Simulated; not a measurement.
# Charge state +1 of Br_F in Cs2SiF6 (Fm-3m), part 3 of 3

How does the lattice of Cs2SiF6 (Fm-3m) respond to Br_F at charge +1, and which states lie at the filling edge? The model is a cell of 36 host atoms with 1 F taken out and 1 Br put in.

Plane-wave PAW DFT, PBEsol; relaxation and single points of a defect supercell at fixed charge in a uniform background.

So far. Step 2 (Geometry, PBEsol): After 100 cycles the residual stands at 0.0090, against 0.44 at cycle 51 and a least value of 0.0072. The cap of 100 cycles in the input ended the loop. Step 3 (Relaxing the atoms): Among the bonds that opened: Si11–Br16 1.71 to 3.41 Å.

### 4. Levels and charges at this geometry

Level of this step: plane-wave PAW DFT, PBEsol; single point of a charged defect supercell on the structure relaxed with PBEsol.

This run also reports how far each state near the gap is spread, and the spin density at the nuclei.

qp1_M1.point/input.yaml reads:

```yaml
crystal:
  checkpoint: "../qp1_M1.relax_smeared.run"
  host: checkpoint
total_charge: 1
basis:
  ecutwfc: 420
  xc_grid: 2
hamiltonian:
  xc: pbesol
kpoints:
  mp_grid: { grid: [1, 1, 1], shift: [0.25, 0.25, 0.25] }
magnetization:
  spin_polarized: true
  initial_magnetization: 1
  spin_locking: { lock_magnetization: hard }
scf:
  occupations: { method: fermi_dirac, width: 0.01 }
  max_iter: 100
output:
  forces: true
  eigenvalues: true
  charged_corrections:
    epsilon: 2.06
    static_epsilon: 5.66
    defect_position: [0.5, 0.806992, 0.5]
  eigenstates: { localisation: true }
  populations: true
  efg: {}
  band_densities: [{ bands: [v1, v1] }, { bands: [c1, c1] }]
  write_density: true
  write_potential: true
  volumetric_format: npy
  elf: true
checkpoint:
  read: "../qp1_M1.relax_smeared.run"
  write: "../qp1_M1.point.run"
  compress: false
  write_wavefunctions: false
  write_every: 100000
```

On the command line:

```console
$ dft run input.yaml --threads 4 --pin off --max-ram 13189MiB --backend cpu --events-out ev --progress --plain --runs-dir out
```

Numbers of over 12 decimals in the logs are rounded to 6 here.

Log:

```text
[...]
crystal.checkpoint: the structure is that of <dir>, a `relax` run, at its step 15: its result, under pbesol at a charge of 1 e; 36 atoms read, 0 with a starting moment; crystal.structure_sha256 for this input is
Cs: output.efg is read without spin–orbit coupling, which moves field gradients at and beside such atoms by some per cent and up to a factor of two; PAW files take it under magnetization.noncollinear and magnetization.spin_orbit
[...]
Crystal: 36 atoms, lattice volume = 692.040 Å³
Basis set: ecut = 420 eV, 13517 PW (Γ), exchange–correlation on 120×120×120 points (8 copies of the dense FFT grid, shifted against one another)
Bands: 164, of which v1, the nominal top of the filled ones, is band 128 counted from 1 (127 counted from 0)
Symmetry: 1 space group operations
[...]
k-points: 1
[...]
Stability of the state it starts from, as read at its close in the collinear treatment: not read negative (Ritz values of 1 − χ₀K, real part plus size of imaginary part, from 0.96 to 1.4, by its mixing steps under no symmetry); [...]
Starting moments: Σ|m| = 1 μB on 36 of 36 sites; this step starts from the density that it was given
[...]
SCF iter   1: F=—  HF=-68369.314111 eV  |F-HF|=—  |Δ(HF+E_count)|=         —  Δρ=7.81e-7 (↑5.73e-7 ↓7.81e-7)  dr2=7.52e-9  dr2_m=6.36e-10  M=1.000 μB ∫|m|=1.075 μB  β_m=0.30  ethr=9.34e-12  ⟨swp⟩=5.0  Hψ=811  notcnv=0
[...]
SCF iter   2: F=-68369.314111 eV  HF=-68369.314111 eV  |F-HF|=2.12e-9  |Δ(HF+E_count)|=  8.15e-10  Δρ=5.40e-7 (↑3.26e-7 ↓5.40e-7)  dr2=3.47e-9  dr2_m=4.37e-10  M=1.000 μB ∫|m|=1.075 μB  ethr=2.95e-12  ⟨swp⟩=7.0  Hψ=1642  notcnv=0
SCF 1 converged in 2 iterations: F = -68369.314111 eV  dr2 = 3.47e-9
[...]
WARN: The input density's exchange-correlation potential varies sharply where the density is thin. Do not read a vacuum level from v_tot or v_xc, or from such a field of the output density. [...]
SCF converged after 2 iterations
[...]
Magnetization: 1.0000 μB (128.0000 up, 127.0000 down)
Absolute magnetization: 1.0622 μB (∫|ρ↑−ρ↓|, with the PAW one-centre terms)
[...]
Per-site moments (μB) at R_I (Å): [(5.580678524124943e-5, 1.257547), (0.00586794, 1.236117), (0.00015145, 1.259064), [... 33 left out ...]
Free energy (F): -68369.314111 eV
[...]
Internal energy: -68369.314111 eV  (E = F + TS)
E sigma→0 (E₀):  -68369.314111 eV
Entropy (-TS):   -0.000001 eV (-0.000 meV/atom)
Fermi energy:    2.393555 (↑ 5.241850, ↓ 2.393555) eV
[...]
--- Forces (eV/Å), atoms counted from 1 ---
  atom   1  Cs     0.00094052    -0.00124165     0.00158096
  atom   2  Cs    -0.00347181    -0.00153316    -0.00224710
  [... 1 atom left out ...]
  atom   4  Cs     0.00274709     0.00034212     0.00541633
  [... 1 atom left out ...]
  atom   6  Cs    -0.00227371    -0.00131291     0.00218930
  [... 1 atom left out ...]
  atom   8  Cs     0.00424477    -0.00043945    -0.00551463
  [... 2 atoms left out ...]
  atom  11  Si    -0.00629728     0.00123221     0.00332711
  [... 4 atoms left out ...]
  atom  16  Br    -0.00513710    -0.00372933     0.00437452
  [... 2 atoms left out ...]
  atom  19  F      0.00032732    -0.00182791    -0.00353808
  [... 3 atoms left out ...]
  atom  23  F      0.00007592    -0.00142330     0.00190367
  [... 5 atoms left out ...]
  atom  29  F      0.00140860     0.00603816     0.00015147
  [... 5 atoms left out ...]
  atom  35  F      0.00481405     0.00075125    -0.00024352
  [... 1 atom left out ...]
  max |Σ_I F_I| component: 5.05e-5 eV/Å
--- PAW observables at the nuclei: V_zz in 10²¹ V/m², potentials from the cell's mean, atoms counted from 1 ---
  [... 2 lines on atoms farther from the defect left out ...]
  atom   2  Cs V_zz =    +1.936346   η = 0.9084   by run symmetry: allowed
            electrostatic potential = -9373.878542 V   contact ρ = 1897979.928442 e/Å³   contact ρ_s (e/Å³): all electrons +0.147559, valence +0.121589
  [... 2 lines on atoms farther from the defect left out ...]
  atom   4  Cs V_zz =    +1.692483   η = 0.6222   by run symmetry: allowed
[...]
atom   6  Cs V_zz =    +2.288163   η = 0.7788   by run symmetry: allowed
[...]
atom   8  Cs V_zz =    +1.914364   η = 0.3768   by run symmetry: allowed
[...]
atom  11  Si V_zz =    +3.477952   η = 0.0680   by run symmetry: allowed
[...]
atom  16  Br V_zz =   +93.061417   η = 0.1149   by run symmetry: allowed
[...]
atom  19  F  V_zz =   +11.262084   η = 0.4065   by run symmetry: allowed
[...]
atom  23  F  V_zz =   +11.262307   η = 0.4059   by run symmetry: allowed
[...]
atom  29  F  V_zz =   +11.366351   η = 0.5526   by run symmetry: allowed
[...]
atom  35  F  V_zz =   +11.388622   η = 0.5138   by run symmetry: allowed
[...]
--- Charged-cell corrections in eV (Makov–Payne, q = +1.000 e, ε = 2.060 of the electrons, 5.660 with the ions) ---
[...]
E_corr1          = +1.121112  (monopole, q²α_M/2εL)
  F Makov-Payne    = n/a  (the rows are of the electrons' constant alone; dft place-levels tells what screens the charge)
[...]
--- Band table (eV) ---
[...]
--- Löwdin populations: 36 sites ---
  site symbol       q [e]    m [muB]
     0     Cs      8.0941    -0.0001
     1     Cs      8.1082     0.0062
  [... 1 atom left out ...]
     3     Cs      8.1125     0.0029
  [... 1 atom left out ...]
     5     Cs      8.1060     0.0079
  [... 1 atom left out ...]
     7     Cs      8.1103     0.0046
  [... 2 atoms left out ...]
    10     Si      2.1473    -0.0017
  [... 4 atoms left out ...]
    15     Br      6.9256     0.8496
  [... 2 atoms left out ...]
    18      F      7.4930     0.0001
  [... 3 atoms left out ...]
    22      F      7.4931     0.0000
  [... 5 atoms left out ...]
    28      F      7.4846     0.0039
  [... 5 atoms left out ...]
    34      F      7.4815    -0.0000
  [... 1 atom left out ...]
  spilling = 0.006303 (of n_electrons = 255.000000)
--- Band densities, each state counted as filled ---
  window                                       electrons  max residual (eV)  cut levels
  bands: [v1, v1]                    1.000000 + 1.000000             1.9e-5           0
  bands: [c1, c1]                    1.000000 + 1.000000             1.3e-5           0
```

It took 12 s on 4 threads of Arm Neoverse V2, shared host; peak memory 1.4 GiB.

From eigenstates.tsv, first k-point; energies on the run's zero. The participation number counts the atoms that a state is spread over, of 36; bands count from 0.

| spin | band | energy (eV) | occupation | participation | largest share on | share |
| --- | --- | --- | --- | --- | --- | --- |
| down | 121 | 1.188 | 1.00 | 4.3 | F33 | 0.25 |
| down | 122 | 1.265 | 1.00 | 4.4 | F15 | 0.26 |
| down | 123 | 1.269 | 1.00 | 4.4 | F36 | 0.25 |
| down | 124 | 1.326 | 1.00 | 4.5 | F15 | 0.26 |
| down | 125 | 1.968 | 1.00 | 1.5 | Br16 | 0.83 |
| down | 126 | 2.263 | 1.00 | 1.6 | Br16 | 0.78 |
| down | 127 | 2.525 | 0.00 | 1.6 | Br16 | 0.77 |
| down | 128 | 8.525 | 0.00 | 11.1 | Si11 | 0.21 |
| down | 129 | 9.502 | 0.00 | 25.3 | Si11 | 0.11 |
| down | 130 | 9.920 | 0.00 | 22.5 | F29 | 0.10 |
| down | 131 | 10.000 | 0.00 | 24.8 | F27 | 0.09 |
| up | 122 | 1.253 | 1.00 | 6.2 | F36 | 0.21 |
| up | 123 | 1.264 | 1.00 | 4.5 | F15 | 0.25 |
| up | 124 | 1.313 | 1.00 | 5.0 | F15 | 0.23 |
| up | 125 | 1.361 | 1.00 | 4.2 | Br16 | 0.45 |
| up | 126 | 1.671 | 1.00 | 1.5 | Br16 | 0.81 |
| up | 127 | 1.979 | 1.00 | 1.8 | Br16 | 0.74 |
| up | 128 | 8.505 | 0.00 | 10.9 | Si11 | 0.21 |
| up | 129 | 9.488 | 0.00 | 25.7 | Si11 | 0.10 |
| up | 130 | 9.915 | 0.00 | 22.6 | F29 | 0.10 |
| up | 131 | 9.992 | 0.00 | 24.8 | F27 | 0.09 |
| up | 132 | 10.161 | 0.00 | 25.8 | Cs4 | 0.07 |

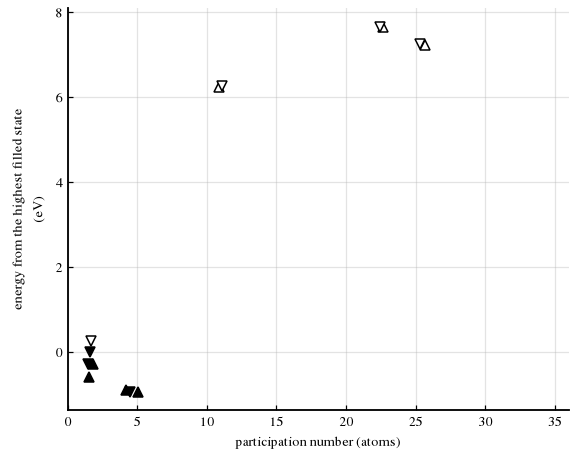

States next to the filling edge at the first k-point: energy against spread. Filled marks are occupied, open marks empty; triangles up and down are the spins.

Under PBEsol at one point at (¼, ¼, ¼), the highest filled state is spin down, spread over 2 of 36 atoms, and the lowest empty one, 0.26 eV above it, is spin down, spread over 2 of 36 atoms.

Valence electrons by atom (Löwdin), nearest atoms first, with the excess over far atoms of the same element, which can also hold differences between inequivalent host sites (the log counts sites from 0):

| atom | distance from the centre (Å) | electrons | excess |
| --- | --- | --- | --- |
| Br16 | 1.61 | 6.926 | - |
| Si11 | 1.81 | 2.147 | -0.050 |
| F29 | 2.03 | 7.485 | -0.046 |
| F35 | 2.25 | 7.481 | -0.049 |
| F19 | 2.28 | 7.493 | -0.037 |
| F23 | 2.28 | 7.493 | -0.037 |
| Cs2 | 3.32 | 8.108 | 0.014 |
| Cs6 | 3.32 | 8.106 | 0.011 |

The largest moments in the atoms' spheres: Br16 0.61, F32 0.08, F34 0.01, F13 0.01, Cs6 0.01, Cs2 0.01 μB.

Isotropic hyperfine couplings from the contact spin densities (Fermi contact term with core polarisation, no dipolar part), the largest:

| atom | isotope | distance from the centre (Å) | contact spin density (e/Å³) | A (MHz) |
| --- | --- | --- | --- | --- |
| F32 | 19F | 3.70 | 0.525 | 327.5 |
| Br16 | 79Br | 1.61 | -0.700 | -116.5 |
| F34 | 19F | 3.78 | 0.108 | 67.2 |
| Cs6 | 133Cs | 3.32 | 0.151 | 13.2 |
| Cs2 | 133Cs | 3.32 | 0.148 | 12.9 |
| F24 | 19F | 3.89 | -0.0117 | -7.3 |
| F20 | 19F | 3.88 | -0.0109 | -6.8 |
| Cs8 | 133Cs | 3.39 | 0.0626 | 5.5 |
| F13 | 19F | 6.11 | 0.00811 | 5.1 |
| F29 | 19F | 2.03 | 0.00809 | 5.0 |

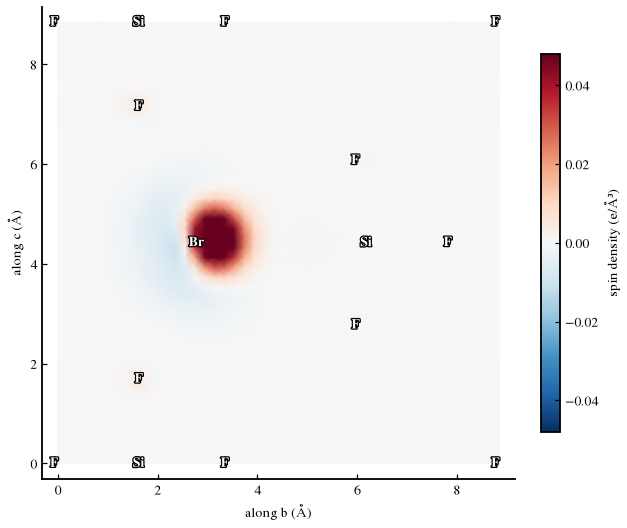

Spin density in the bc plane at fractional x = 0.500, through the centre, with atoms of Si and F and Br within 0.45 Å of it.

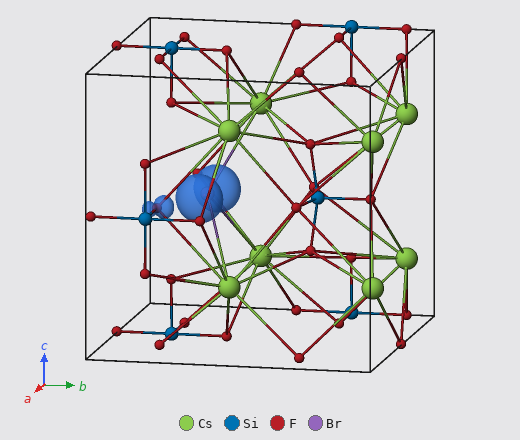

Surface of spin density = 0.1 e/Å³, which holds about 50 % of the integral of its size.

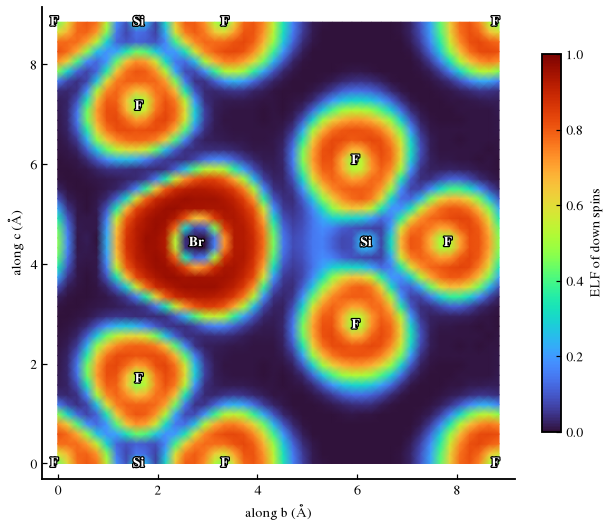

ELF of down spins in the bc plane at fractional x = 0.500, through the centre, with atoms of Si and F and Br within 0.45 Å of it. It is the smooth field of the valence electrons, not physical close to the nuclei.

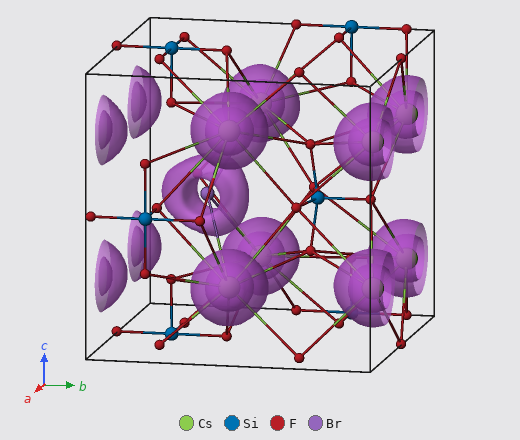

Surface of ELF of down spins = 0.85.

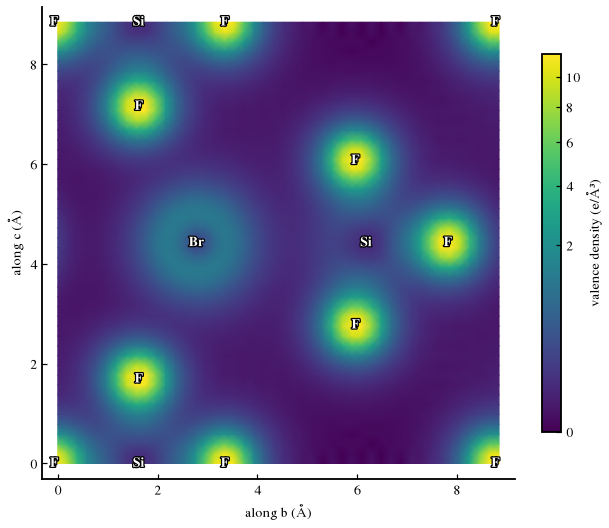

Valence density in the bc plane at fractional x = 0.500, through the centre, with atoms of Si and F and Br within 0.45 Å of it. It is the smooth field of the valence electrons, not physical close to the nuclei. The colour scale is stretched toward low values.

### 5. A series in k-mesh

qp1_M1.s0/input.yaml reads:

```yaml
crystal:
  checkpoint: "../qp1_M1.relax_smeared.run"
  host: checkpoint
total_charge: 1
basis:
  ecutwfc: 420
  xc_grid: 2
hamiltonian:
  xc: pbesol
kpoints:
  mp_grid: { grid: [1, 1, 1] }
magnetization:
  spin_polarized: true
  initial_magnetization: 1
  spin_locking: { lock_magnetization: hard }
scf:
  occupations: { method: fermi_dirac, width: 0.01 }
  max_iter: 100
output:
  forces: true
  eigenvalues: true
  charged_corrections:
    epsilon: 2.06
    static_epsilon: 5.66
    defect_position: [0.5, 0.806992, 0.5]
checkpoint:
  read: "../qp1_M1.relax_smeared.run"
  write: "../qp1_M1.s0.run"
  compress: false
  write_wavefunctions: false
  write_every: 100000
```

Single points on the same structure, on Arm Neoverse V2, shared host:

| setting | threads | energy less the last (eV) | largest force (eV/Å) | SCF cycles | time | peak memory (GiB) |
| --- | --- | --- | --- | --- | --- | --- |
| 1x1x1 Gamma | 4 | 0.0799 | 0.034 | 9 | 8.2 s | 0.99 |
| 1x1x1 zone corner | 4 | 0.0072 | 0.039 | 9 | 7.7 s | 1.3 |
| 2x2x2 Gamma | 4 | 0.0025 | 0.013 | 8 | 46 s | 3.1 |
| 2x2x2 shifted | 4 | -0.0009 | 0.014 | 9 | 53 s | 2.5 |
| 3x3x3 Gamma | 4 | 0.0000 | 0.013 | 9 | 3.1 min | 3.7 |

From the caveats of place-levels on the PBEsol run of this state at one point at (¼, ¼, ¼), each cut to its opening words:

- charge +1 (1 μB): its alignment with the host at atomic sites is doubtful: the mean over the far sites moves by +0.0804 eV from their farther parts to their nearer, more than [...]
- charge +1 (1 μB): its displacements don't fall off away from the defect: farther atoms stand 0.091 Å off the host's places

### 6. Outcome

| Item | Value |
| --- | --- |
| charge | +1 |
| total moment | 1.00 μB, locked in the input |
| energy gained in the first finished relaxation of this state as set up | 6.84 eV, from the randomly displaced start |
| largest displacement from the ideal sites | 1.60 Å |
| neighbours of Br16 | F 2.65, F 2.97, F 2.98, F 3.09, F 3.39, Si 3.41, F 3.45, Cs 3.45, Cs 3.45 Å |
| correction by place-levels, image charge and alignment (PBEsol) | 0.62 eV |
| move of Br16 off its site | 1.60 Å |
| highest filled state at the first k-point | spin down, spread over 2 of 36 atoms |
| lowest empty state at the first k-point | 0.26 eV above it, spin down, spread over 2 of 36 atoms |
| largest moment in an atom's sphere | 0.61 μB on Br16 |
| largest contact hyperfine coupling | 328 MHz (19F, F32) |

**Reading.** At charge +1 the cell relaxes by 6.84 eV from its start (a figure that depends in part on that start) in its first finished relaxation; after the last one (PBEsol) atoms stand up to 1.60 Å from the ideal sites; at the first k-point the highest filled state is spread over 2 of 36 atoms and the lowest empty one lies 0.26 eV above it. place-levels (PBEsol) holds charge +1 at 1 μB, and puts (+1/0) at 0.94 eV above the valence top, with a gap of 7.21 eV. The energy fell by 6.845 eV from the randomly displaced start; against the sites as typed, Br16 ends farthest off, by 1.60 Å, once the mean shift is taken out. Br16 ends 1.61 Å from where it was put, so the defect's name tells the start alone. Against a neutral run at the same places, place-levels reads the difference in charge as narrow (1.46 Å where it is widest against the cell, wide from 1.53 Å); the carrier so read can be that of either run. Fixed occupations did not converge here, and a width of 0.01 eV did. Keep in mind: one k-point off the zone centre stands for the whole zone; the images are only 8.8 Å apart; PBEsol makes the gap too small and tends to spread out bound carriers; spin–orbit coupling, which can matter with heavy atoms, is left out.

[Logs are printed without paths, hosts, clocks, repeated set-up lines and the standing remarks that a program may print on its own settings, such as how far it seeks lower states.]

[Hosts, paths, dates, database ids (printed as entryN), source tags and the programs' standing remarks are cut or masked in the printed files.]

[A defect's name tells the site on which it was built; relaxed atoms can leave that site.]

[For some hosts the program warned that the k-mesh of the response run may be too coarse for force constants and the static dielectric constant; such warnings are not shown here.]
